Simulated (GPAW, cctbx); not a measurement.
## How far are the atoms of AlNi from free atoms?

Question: by how much does bonding change the X-ray structure factors of AlNi, how firmly does DFT give the change, and what does a routine refinement make of it?

**The experiment.** Quantitative convergent-beam electron diffraction near zone axes, 10 to 20 patterns a value, Debye–Waller factors refined with them and taken out (X. Sang, A. Kulovits, G. Wang and J. Wiezorek, arXiv:1210.6381 (2012)). Static X-ray structure factors in e per cell: 100 13.722 ± 0.008, 110 28.98 ± 0.02.

The cell is fixed at the measured lattice constants. All numbers below are calculated, apart from the measured values cited.

Structure: Pm-3m (no. 221), a = 2.8870 Å, b = 2.8870 Å, c = 2.8870 Å, α = 90.00°, β = 90.00°, γ = 90.00°.

| atom | mult. | x | y | z |
| --- | --- | --- | --- | --- |
| Ni1 | 1 | 0 | 0 | 0 |
| Al1 | 1 | 1/2 | 1/2 | 1/2 |

## 1. The all-electron density

X-rays see the whole electron density, so the PAW density is rebuilt with its core regions. Subtracting spherical free atoms from the same code cancels the cores and leaves the deformation density Δρ, the part due to bonding.

Settings: PBE, 700 eV, 14×14×14 k-points, Fermi–Dirac width 0.05 eV; primitive cell of 2 atoms.

```console
$ OMP_NUM_THREADS=1 mpirun -n 4 gpaw python run.py > gpaw.log
```

```text
|iter:   1|       0s |  -12.614698 | +0.56 |       |
|iter:   2|       1s |  -12.425522 | -1.44 | -1.27 |
|iter:   3|       3s |  -12.286229 | -2.11 | -1.39 |
...
|iter:   7|       9s |  -12.330985c| -4.11 | -2.60 |
|iter:   8|      10s |  -12.330986c| -6.49 | -3.98 |
|iter:   9|      11s |  -12.330985c| -7.85c| -4.34c|
```

```text
grid (36, 36, 36)  electrons 41.000  moved by bonding 0.252 e
deformation density beyond 0.5 A of the nuclei: max 0.114, min -0.069 e/A^3
atom        x       y       z   Voronoi charge  moment
Ni1    0.0000  0.0000  0.0000     -0.190       0.00
Al2    0.5000  0.5000  0.5000      0.190       0.00
mean inner potential of superposed free atoms 24.164 V
total magnetic moment 0.000 muB
```

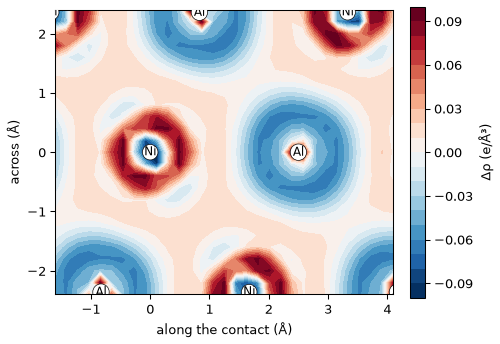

Deformation density in a plane through the shortest contact of the Ni atom at the origin; red gains electrons, blue loses them.

Ni gains most (-0.19 e) and Al loses most (+0.19 e), as electronegativity suggests. Along the shortest contact from the Ni atom at the map's origin, Ni–Al at 2.50 Å, Δρ is +0.01 e/Å³ at the midpoint; the highest value on the line, +0.11, lies at the edge of the range, 0.5 Å from Ni, and is an atomic rather than a bond feature: little piles up between the atoms. At the midpoints of other shortest contacts it is +0.01 (Ni–Ni, 2.89 Å) and 0.00 (Al–Al, 2.89 Å) e/Å³. Point values carry grid noise of about 0.01 e/Å³. The run needed 9 iterations, 20 s on 4 cores of Arm Neoverse N1 (shared host), peak memory 0.74 GiB.

## 2. From the density to structure factors

The Fourier components of Δρ, added to those of the free atoms, give the static X-ray structure factors; the Mott–Bethe relation turns them into the Fourier components V of the potential that fast electrons feel.

```text
static structure factors of the conventional cell: F in electrons, V (Mott-Bethe) in volts
   h  k  l      d  |F| table  |F| free   |F| DFT   change   |V| free  |V| DFT  change %
   0  1  0  2.8870    13.505    13.446    13.651    0.206     2.468    2.141    -13.2
   0  1  1  2.0414    29.102    28.975    28.931   -0.044     9.545    9.581      0.4
   1  1  1  1.6668    10.828    10.733    10.765    0.032     2.258    2.241     -0.8
   0  2  0  1.4435    24.547    24.443    24.452    0.009     6.572    6.568     -0.1
   0  2  1  1.2911     9.035     9.006     8.992   -0.014     1.903    1.908      0.2
   1  2  1  1.1786    21.389    21.334    21.378    0.044     5.204    5.192     -0.2
   0  2  2  1.0207    19.000    18.974    18.998    0.024     4.371    4.366     -0.1
   0  3  0  0.9623     7.028     7.046     7.006   -0.040     1.403    1.410      0.5
   1  2  2  0.9623     7.028     7.046     7.024   -0.022     1.403    1.407      0.3
   0  3  1  0.9129    17.128    17.123    17.114   -0.009     3.791    3.792      0.0
```

The largest X-ray change is +0.21 e on 010, 1.5 % of |F|. For electrons V goes as (Z − F)/g², so a change of F counts against Z − F, which is small at low angle and wherever the atoms' terms cancel: |V| of 010 moves by -13.2 % (2.47 to 2.14 V) against +1.5 % in |F|. The tabulated Hartree–Fock atoms differ from the free DFT atoms by up to 0.13 e, so the choice of reference atom matters too.

Against the measurement (e per cell):

```csv
hkl,measured,s.u.,free atoms,PBE,error
100,13.722,0.008,13.446,13.651,-0.071
110,28.98,0.02,28.975,28.931,-0.049
```

R = Σ|ΔF|/ΣF goes from 0.66 % for free atoms to 0.28 % with bonding; the worst miss is 100, -0.071 e, 8.9 s.u.

## 3. The functional ladder

The same geometry is run with other functionals, to see whether the bonding signal is larger than the spread between approximations. Free atoms are LDA for LDA and PBE otherwise; meta-GGAs and hybrids keep PBE cores. Any other changed setting is in the row's label.

```csv
run,ΔF 010 (e),ΔF 011 (e),ΔF 121 (e),q(Ni) (e),moved (e),R vs measured (%),time
PBE,+0.206,-0.044,+0.044,-0.190,0.252,0.28,20 s
LDA,+0.215,-0.039,+0.039,-0.200,0.254,0.26,20 s
RPBE,+0.209,-0.045,+0.052,-0.190,0.263,0.27,22 s
revPBE,+0.209,-0.045,+0.050,-0.191,0.261,0.28,22 s
SCAN,+0.236,-0.051,+0.050,-0.227,0.280,0.23,71 s
r2SCAN,+0.232,-0.044,+0.056,-0.205,0.270,0.22,50 s
```

At the base's settings ΔF(010) spans +0.206 to +0.236 e, a spread of 15 % of the PBE value; over the three listed reflections the spread is at most 39 %, so the sign holds and the size hangs on the functional. Against experiment the order is r2SCAN (0.22 %), SCAN (0.23 %), LDA (0.26 %) and RPBE (0.27 %), last PBE (0.28 %). The mean s.u. is 0.07 % on the same scale. Times are from shared hosts.

## 4. What a spherical-atom refinement makes of it

Routine crystallography fits spherical atoms. To see the bias, intensities are simulated from tabulated atoms plus the DFT change ΔF, so that bonding alone can misfit (1574 reflections of the full sphere, merged to the counts below, to 0.4 Å, 1 % proportional noise plus counting noise, assumed isotropic U as listed, Δρ smeared by the mean U) and refined with cctbx over different ranges.

```
                    range  data      R1  GooF  U Ni1 (true 0.0047)  U Al1 (true 0.006)  largest shift (Å)  Δρ max, min (e/Å³)
                 all data    63  0.0029  1.34               0.0047              0.0059             0.0000         0.16, -0.13
 low resolution, d > 0.84    11  0.0033  1.81               0.0049              0.0058             0.0000         0.03, -0.09
     high order, d < 0.75    49  0.0024  0.95               0.0046              0.0059             0.0000         0.06, -0.06
occupancies free, d > 0.7    17  0.0028  1.62               0.0048              0.0058             0.0000         0.03, -0.10
```

With all data GooF is 1.34, so the misfit of spherical atoms stands above the noise; the top residual peak lies 0.00 Å from Ni and 2.50 Å from Al, on the atom. No U is off by more than 3 s.u. at low resolution. Symmetry fixes every coordinate, so the shifts are zero by construction. With Ni1 held at 1 and the scale free, the other occupancies refine to Al1 0.998(0.004), within three s.u. of full.

## 5. Answer

Bonding moves 0.25 e in the primitive cell of AlNi and changes the structure factors of the conventional cell in the table above by at most 0.21 e (010, 1.5 %). That takes R against the measured values from 0.66 to 0.28 %, though 110 gets worse. The shortest bond, Ni–Al, has Δρ = +0.01 e/Å³ at its midpoint. At the base's settings ΔF(010) spans +0.206 to +0.236 e, a spread of 15 % of the PBE value; over the three listed reflections the spread is at most 39 %, so the sign holds and the size hangs on the functional. With all data GooF is 1.34, so the misfit of spherical atoms stands above the noise. Limits: static density, frozen cores, no spin–orbit coupling.

[Outputs are excerpts: Python notices, other lines and further rows are left out; steps that failed or that the build refused (PBEsol, TPSS) are not shown.]

[Logs are printed without paths, hosts, clocks, repeated set-up lines and the standing remarks that a program may print on its own settings, such as how far it seeks lower states.]
